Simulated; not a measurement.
**CH2ClTe (charge −1): single-point calculation**

- system: CH2ClTe, charge −1, SMILES Cl[CH-][TeH]
- method: RKS B3LYP-D4/def2-TZVPPD

The geometry is a minimum found at another level. The geometry comes from this level: PBE0-D4/def2-TZVPD.

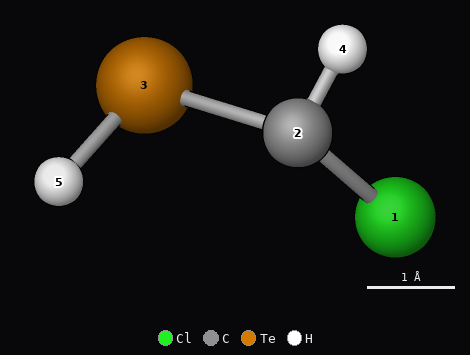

The input geometry (ball-and-stick view, seen at a tilt; atoms are numbered from 1 in the order of the input).

The input
```yaml
crystal:
  periodic: [false, false, false]
  atoms:
    - {symbol: Cl, position_ang: [-0.437841, -2.023461, 0.011202]}
    - {symbol: C, position_ang: [-0.019775, -0.325693, 0.700183]}
    - {symbol: Te, position_ang: [0.449319, 1.010172, -0.923159]}
    - {symbol: H, position_ang: [1.000496, -0.517549, 1.074883]}
    - {symbol: H, position_ang: [-0.992210, 1.856521, -0.863108]}
basis:
  gaussian: {orbitals: "def2-TZVPPD.json"}
total_charge: -1
hamiltonian: {xc: {name: B3LYP}, dispersion: d4}
```

Run on 2 threads of Arm Neoverse V2, 23 GiB of memory available, shared host.

Launch command:
```bash
dft run in.yaml --threads 2 --pin off --events-out ev --progress --plain --max-ram 4352MiB
```

Log
```
Functional definition: B3LYP
  name "B3LYP"
  cite "Stephens, Devlin, Chabalowski & Frisch, J. Phys. Chem. 98, 11623 (1994) doi:10.1021/j100096a001"
  cite "Becke, Phys. Rev. A 38, 3098 (1988) doi:10.1103/PhysRevA.38.3098"
  cite "Lee, Yang & Parr, Phys. Rev. B 37, 785 (1988) doi:10.1103/PhysRevB.37.785"
  cite "Vosko, Wilk & Nusair, Can. J. Phys. 58, 1200 (1980) doi:10.1139/p80-159"
  parameter a0 = 0.2
  parameter ax = 0.72
  parameter ac = 0.81
  exchange = (1 - a0 - ax)*slater_x + ax*b88_x + a0*exact_x
  correlation = (1 - ac)*vwn_rpa_c + ac*lyp_c
1103 factors; their error is unknown
mean field evaluation 1: about -20886.4842 eV, gradient 3.0e1 eV
mean field evaluation 2: about -20880.8673 eV, gradient 5.2e1 eV
mean field evaluation 4: about -20888.6420 eV, gradient 2.6e0 eV
mean field evaluation 8: about -20888.6550 eV, gradient 5.0e-2 eV
mean field evaluation 16: about -20888.8042 eV, gradient 4.2e-4 eV
mean field -20888.80415337 eV, -767.6493936963 hartree, gradient 6.8e-5 eV, S^2 0.000000; 0 other end points of the search recorded, 0 dependent functions left out
reference -20888.80441339 eV, -767.6494032521 hartree; 25, 25 occupied and 156, 156 virtual orbitals, 1103 factors
Total energy: -20889.04428837 eV, -767.6582184948 hartree
```

Summary

- outcome: converged
- total energy: −20889.0443 eV
- mean-field energy: −20888.8044 eV
- dispersion energy: −0.2399 eV
- SCF solution under orbital rotations: stable
- wall time: 3.2 s (CPU time 6.2 s)
- peak memory: 0.29 GiB
